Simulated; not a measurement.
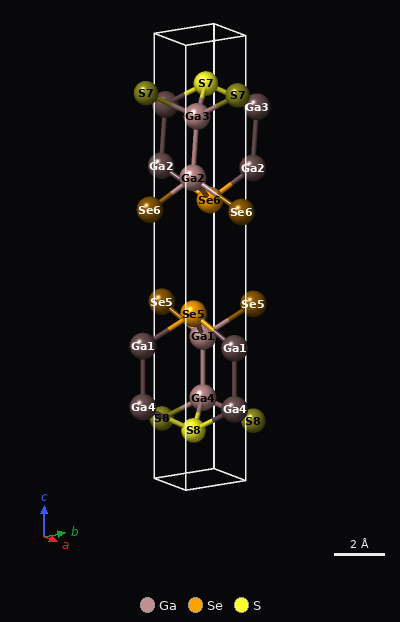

**Figure 1.** The input geometry (ball-and-stick view of the cell of the calculation, seen slightly off an axis; neighbours outside the cell are drawn fainter; atoms are numbered from 1 in the order of the input). Near neighbours in the crystal (not all of them lie inside the picture): Ga has 1 Ga at 2.47 to 2.48 Å and 3 Se at 2.19 to 2.62 Å; Ga has 1 Ga at 2.47 to 2.48 Å and 3 S at 2.38 to 2.41 Å; Se has 3 Ga at 2.19 to 2.62 Å; S has 3 Ga at 2.38 to 2.41 Å.

# Single-point calculation, with input and output: Ga2SeS

System: Ga2SeS (P1, 8 atoms in the cell).
Method: DFT PBE, scalar-relativistic, plane waves, PAW, no spin polarisation.

The structure derives from a Materials Project entry. Figures and captions count atoms from 1; the log counts them from 0 in places.

**The input**
```yaml
crystal:
  lattice:
    - [3.7237426633, 0.0, 0.0]
    - [-1.8618713316, 3.2248557436, 0.0]
    - [0.0, 0.0, 17.987261406]
  atoms:
    - { symbol: Ga, position: [0.2796300736, 0.6666789557, 0.3118543768] }
    - { symbol: Ga, position: [0.6937082114, 0.2799976143, 0.6881456232] }
    - { symbol: Ga, position: [0.7214741235, 0.3358568117, 0.8254511676] }
    - { symbol: Ga, position: [0.2797882234, 0.6666678822, 0.1745488324] }
    - { symbol: Se, position: [0.612954582, 0.3333168442, 0.3792287343] }
    - { symbol: Se, position: [0.4104716305, 0.7135355809, 0.6207712657] }
    - { symbol: S, position: [0.3843864452, 0.6617284388, 0.8832403709] }
    - { symbol: S, position: [0.6131472013, 0.3333388542, 0.1167596291] }
basis:
  ecutwfc: 420
kpoints:
  mp_grid: { grid: [9, 9, 2] }
hamiltonian:
  xc: pbe
  pseudopotentials: { kind: paw }
scf:
  occupations: { method: gaussian, width: 0.05 }
output:
  forces: true
  stress: true
  eigenvalues: true
  write_density: true
  write_potential: true
  elf: true
  volumetric_format: npy
```

Run as:
```bash
dft run input.yaml --threads 2 --pin off --max-ram 4096MiB --backend cpu --events-out ev --progress --plain --runs-dir out
```

**Output**
```
Engine: dft, aarch64-unknown-linux-gnu
Pseudopotentials: kind: paw
Pseudopotential: Ga, paw, valence charge 13, recommended cutoff 420 eV (normal), Ga.paw
Pseudopotential: Se, paw, valence charge 16, recommended cutoff 420 eV (normal), Se.paw
Pseudopotential: S, paw, valence charge 6, recommended cutoff 420 eV (normal), S.paw
Functional definition: PBE
  parameter kappa = 0.804
  parameter beta = 0.06672455060314922
  exchange = pbe_x(kappa = kappa, mu = beta*pi^2/3)
  correlation = pbe_c(beta = beta)
Crystal: 8 atoms, lattice volume = 216.001 Å³
Basis set: ecut = 420 eV, 4237 PW (Γ), exchange–correlation on 50×50×250 points (8 copies of the dense FFT grid, shifted against one another)
Bands: 58, of which v1, the nominal top of the filled ones, is band 48 counted from 1 (47 counted from 0)
Symmetry: 1 space group operations
Space group: P1 (ITA 1), of the structure as read, at distance tolerance 6.0e-5 Å
k-points: 82 of 162 (time reversal used)
Non-local potential: Ga, projectors of the file, l = 0: 2, l = 1: 2, l = 2: 3, l = 3: 1
Non-local potential: Se, projectors of the file, l = 0: 2, l = 1: 2, l = 2: 3, l = 3: 1
Non-local potential: S, projectors of the file, l = 0: 2, l = 1: 2, l = 2: 2
PAW form: soft (Blöchl's): semilocal exchange-correlation on the pseudo side does not see the compensation charge
PAW one-centre angular grid: Ga, 590 points (default); XC on 64 Gauss nodes
PAW one-centre angular grid: Se, 590 points (default); XC on 64 Gauss nodes
PAW one-centre angular grid: S, 110 points (default); XC on 64 Gauss nodes
Initial density: superposition of atomic densities (neutral atoms: chi_scale 0, normalization atom), corrected by the library's trained network
Initial wavefunctions: pseudopotential atomic-orbital guess
Functional: x = pbe(κ = 0.804, μ = 0.2195149727645171), c = pbe(β = 0.06672455060314922)
SCF iter   1: F=—  HF=-27878.906313 eV  |F-HF|=—  |Δ(HF+E_count)|=         —  Δρ=1.70e-3  dr2=3.19e-2  ethr=1.77e-3  ⟨swp⟩=6.2  Hψ=19182  notcnv=0  defer=10
preconditioner: auto → Resta (q_TF=auto, 2.383 Å⁻¹)  ε∞=3.4  [insulator: Δε(μ)=1.470 eV  Ē_g=14.184 eV  σ=0.050 eV  W_gap=1.00  n_scr=54 (ndim 8)  ℏωp=22.0 eV  f_vac=0.191  D(μ)=0.00/eV (n_scr^D=0)  ε∞_Penn≈3.4]
SCF iter   2: F=—  HF=-27878.902383 eV  |F-HF|=—  |Δ(HF+E_count)|=   3.93e-3  Δρ=1.02e-3  dr2=5.83e-3  ethr=3.32e-5  ⟨swp⟩=1.7  Hψ=6521  notcnv=0  defer=218
SCF iter   3: F=—  HF=-27878.901953 eV  |F-HF|=—  |Δ(HF+E_count)|=   4.30e-4  Δρ=5.25e-4  dr2=9.10e-4  ethr=6.07e-6  ⟨swp⟩=2.0  Hψ=5047  notcnv=0  defer=218
SCF iter   4: F=—  HF=-27878.902099 eV  |F-HF|=—  |Δ(HF+E_count)|=   1.46e-4  Δρ=1.68e-4  dr2=8.70e-5  ethr=9.48e-7  ⟨swp⟩=2.0  Hψ=5285  notcnv=0  defer=218
SCF iter   5: F=—  HF=-27878.902052 eV  |F-HF|=—  |Δ(HF+E_count)|=   4.72e-5  Δρ=4.64e-5  dr2=7.20e-6  ethr=9.07e-8  ⟨swp⟩=2.0  Hψ=8054  notcnv=0  defer=218
SCF iter   6: F=—  HF=-27878.902057 eV  |F-HF|=—  |Δ(HF+E_count)|=   5.16e-6  Δρ=1.49e-5  dr2=6.77e-7  ethr=7.50e-9  ⟨swp⟩=2.0  Hψ=8218  notcnv=0  defer=218
SCF iter   7: F=—  HF=-27878.902058 eV  |F-HF|=—  |Δ(HF+E_count)|=   7.90e-7  Δρ=7.61e-6  dr2=1.36e-7  ethr=1.04e-10  ⟨swp⟩=14.1  Hψ=41432  notcnv=0
SCF iter   8: F=-27878.902058 eV  HF=-27878.902058 eV  |F-HF|=1.80e-8  |Δ(HF+E_count)|=   7.34e-8  Δρ=2.74e-6  dr2=1.73e-8  ethr=1.04e-10  ⟨swp⟩=9.0  Hψ=33096  notcnv=0
SCF 1 converged in 8 iterations: F = -27878.902058 eV  dr2 = 1.73e-8
  greatest PAW one-centre occupation: 1.000 electrons in one spin orbital (limit 2), on the Se atom at site 5 (counted from 0), in its partial waves of l = 2
```

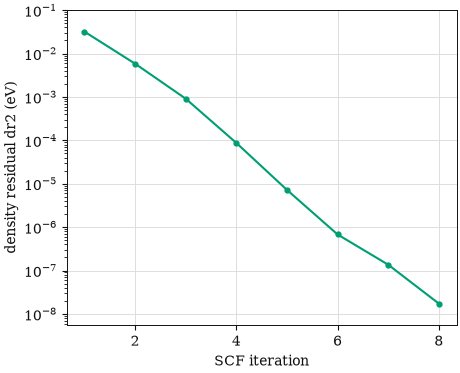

**Figure 2.** Convergence of the self-consistent field: density residual dr2 against the SCF iteration. The residual falls at every step.

```
SCF converged after 8 iterations
Free energy (F): -27878.902058 eV
Harris-Foulkes:  -27878.902058 eV  (|F-HF|=1.80e-8)
Internal energy: -27878.902058 eV  (E = F + TS)
E sigma→0 (E₀):  -27878.902058 eV
Fermi energy:    5.419013 eV
--- Per-component energies (eV) ---
  E_band       = -1260.884244
  E_kinetic    = 909.573775
  E_local      = -19256.240792  (includes V_loc(G=0)·N_el)
  E_nonlocal   = 564.894956
  E_hartree    = 9169.123847
  E_xc         = -676.846621
  E_vxc        = -600.057860  (∫ρ·V_xc dr)
  E_paw        = -12978.770743  (= ΣΔE_a)
  E_vpaw       = -1217.305075  (= ΣTr[D̂ρ^β])
  E_aug_tail   = -0.001585  (compensation charges beyond the density's cutoff)
  E_ewald      = -5610.634894
  E_smearing   = -0.000000  (= −TS)
  E_closure    = -0.000000  (closes the sum)
  Σ components = -27878.902058   (vs F -27878.902058, Δ=0.00e0)
--- Forces (eV/Å), atoms counted from 1 ---
  atom   1  Ga     0.00078880    -0.00023521     0.00179047
  atom   2  Ga    -0.00091277     2.70887535     1.07536374
  atom   3  Ga    -0.00063080    -0.08171176    -0.04552894
  atom   4  Ga     0.00066174     0.00007936     0.00214672
  atom   5  Se     0.00057762     0.00026283    -0.00208700
  atom   6  Se    -0.00049000    -2.70520780    -1.03218930
  atom   7  S     -0.00032472     0.07851616     0.00213010
  atom   8  S      0.00033001    -0.00058127    -0.00164913
  max |Σ_I F_I| component: 2.34e-5 eV/Å
--- Stress (GPa, compression-positive) ---
       -0.545914      -0.004018       0.006844
       -0.004018       2.094290       2.483920
        0.006844       2.483919       0.858785
  P = ⅓ Tr σ = 0.8024 GPa (8.024 kbar)
--- Band table (eV; the first three rows and the last of 82) ---
  k-point 0: bands = ["-42.4100", "-42.4100", "-42.3874", "-42.3780", "-42.3780", "-42.3672", "-42.3661", "-42.3595", "-42.3144", "-42.3133", "-10.0617", "-10.0103", "-9.9684", "-9.9144", "-9.9014", "-9.8867", "-9.8867", "-9.8425", "-9.8291", "-9.8091", "-9.8091", "-9.8072", "-9.7095", "-9.6935", "-9.6934", "-9.6758", "-9.6689", "-9.6013", "-9.5764", "-9.5764", "-8.8511", "-8.7884", "-8.6009", "-8.5780", "-1.6230", "-1.5405", "0.9345", "1.2229", "3.1366", "3.2042", "3.2051", "3.2274", "3.5840", "4.0386", "4.1377", "4.1380", "4.5706", "4.6354", "6.2015", "6.5704", "7.5417", "7.5885", "9.0065", "9.3098", "9.3103", "9.4945", "10.3723", "10.6530"]
  k-point 1: bands = ["-42.4100", "-42.4100", "-42.3874", "-42.3780", "-42.3780", "-42.3672", "-42.3661", "-42.3595", "-42.3144", "-42.3133", "-10.0617", "-10.0103", "-9.9684", "-9.9144", "-9.9014", "-9.8867", "-9.8867", "-9.8425", "-9.8291", "-9.8091", "-9.8091", "-9.8072", "-9.7095", "-9.6935", "-9.6934", "-9.6758", "-9.6689", "-9.6013", "-9.5764", "-9.5764", "-8.8499", "-8.7905", "-8.5925", "-8.5855", "-1.5922", "-1.5737", "1.0509", "1.0958", "3.1366", "3.2043", "3.2051", "3.2273", "3.5948", "4.1377", "4.1380", "4.2623", "4.3078", "4.6354", "6.3597", "6.4581", "7.5324", "7.5945", "9.0065", "9.3098", "9.3102", "9.4943", "10.3727", "10.6537"]
  k-point 2: bands = ["-42.4100", "-42.4099", "-42.3874", "-42.3780", "-42.3780", "-42.3671", "-42.3660", "-42.3595", "-42.3144", "-42.3132", "-10.0844", "-10.0056", "-9.9791", "-9.9289", "-9.9103", "-9.9018", "-9.8820", "-9.8414", "-9.8334", "-9.8161", "-9.8085", "-9.8010", "-9.7327", "-9.7199", "-9.6880", "-9.6769", "-9.6437", "-9.6054", "-9.5772", "-9.5537", "-8.7053", "-8.6570", "-8.4743", "-8.4520", "-1.5575", "-1.4830", "0.9202", "1.1398", "2.4724", "2.5436", "2.8514", "2.9801", "3.0446", "3.2448", "3.9397", "4.1570", "4.3737", "4.5792", "6.8847", "7.1516", "8.0958", "8.1589", "8.9275", "9.1967", "9.2838", "9.5283", "10.1683", "10.5726"]
  k-point 81: bands = ["-42.4099", "-42.4092", "-42.3871", "-42.3782", "-42.3780", "-42.3670", "-42.3657", "-42.3595", "-42.3146", "-42.3127", "-10.1312", "-10.0919", "-10.0831", "-9.9594", "-9.9104", "-9.8997", "-9.8851", "-9.8618", "-9.8566", "-9.8281", "-9.8126", "-9.7960", "-9.7885", "-9.7211", "-9.6980", "-9.6549", "-9.6174", "-9.5835", "-9.5793", "-9.4876", "-7.6415", "-7.5608", "-7.4759", "-7.4340", "-1.9849", "-1.9177", "-0.9543", "-0.7351", "1.1137", "1.2122", "1.7871", "1.8136", "2.1314", "2.3303", "2.6535", "2.7354", "3.5862", "3.6451", "7.0845", "7.1754", "7.3515", "7.4843", "8.9021", "9.1986", "9.2694", "9.4986", "9.7025", "10.0704"]
```

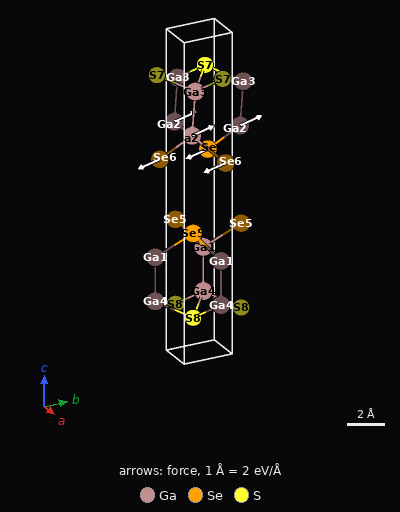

**Figure 3.** Forces on the atoms as white arrows (ball-and-stick view of the cell of the calculation, seen slightly off an axis; neighbours outside the cell are drawn fainter; atoms are numbered from 1 in the order of the input); the smallest are left out. The largest act on Ga2 (2.91 eV/Å); Se6 (2.90 eV/Å). The geometry is not a stationary point of this energy.

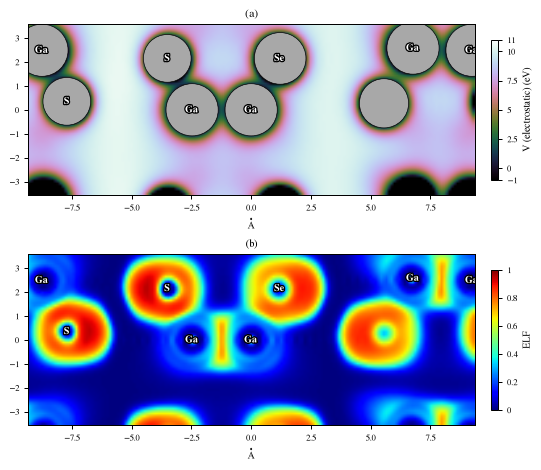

**Figure 4.** (a) electrostatic potential energy of an electron; (b) ELF on the (110) plane of the conventional cell. Grey discs, where drawn, cover atomic cores. Atoms in the plane: Ga, Se and S. Ga–S (2.38 Å): the ELF is about 0.65 at the midpoint. Ga–Ga (2.47 Å): the ELF peaks at about 0.75 between the atoms, which marks a shared electron pair. Ga–Se (2.47 Å): the ELF is about 0.70 at the midpoint. Outside the cores the potential energy rises away from the atoms and is highest about 2.1 Å from the nearest atoms; outside the discs it spans about 11 eV, and its zero is arbitrary. The fields are those of the smooth PAW valence density.

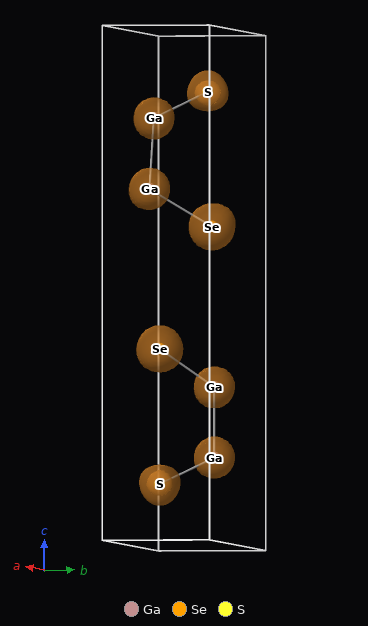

**Figure 5.** Isosurface of the valence pseudo-density at 1 e/Å³ (orange), seen at an oblique angle. Sticks mark near contacts. The outline is the cell set on symmetry axes. At this value the density breaks into separate islands; it holds about 65 % of the electrons treated as valence (semicore included). It is pinched off along the Ga–Se (2.19 Å), Ga–S (2.38 Å), Ga–Ga (2.47 Å) and Ga–Se (2.47 Å) contacts. On the grid the lowest density along these lines, outside the cores, is 0.73 e/Å³ (Ga–Se, 2.19 Å), 0.48 e/Å³ (Ga–S, 2.38 Å), 0.44 e/Å³ (Ga–Ga, 2.47 Å) and 0.46 e/Å³ (Ga–Se, 2.47 Å).

**Key numbers**

```json
{"quantity": "outcome", "value": "converged"}
{"quantity": "space group (tolerance 0.01 Å)", "value": "P1 (1)"}
{"quantity": "electrons treated", "value": "96"}
{"quantity": "free energy", "value": "−27878.9021 eV"}
{"quantity": "Fermi energy", "value": "5.419 eV"}
{"quantity": "gap on the k-point mesh", "value": "1.57 eV"}
{"quantity": "pressure", "value": "0.80 GPa"}
{"quantity": "largest force (length of the vector)", "value": "2.915 eV/Å"}
{"quantity": "hardware", "value": "2 threads of Arm Neoverse N1, 98 GiB of memory available, shared host"}
{"quantity": "wall time", "value": "2.3 min (CPU time 4.5 min)"}
{"quantity": "peak memory", "value": "0.93 GiB"}
```
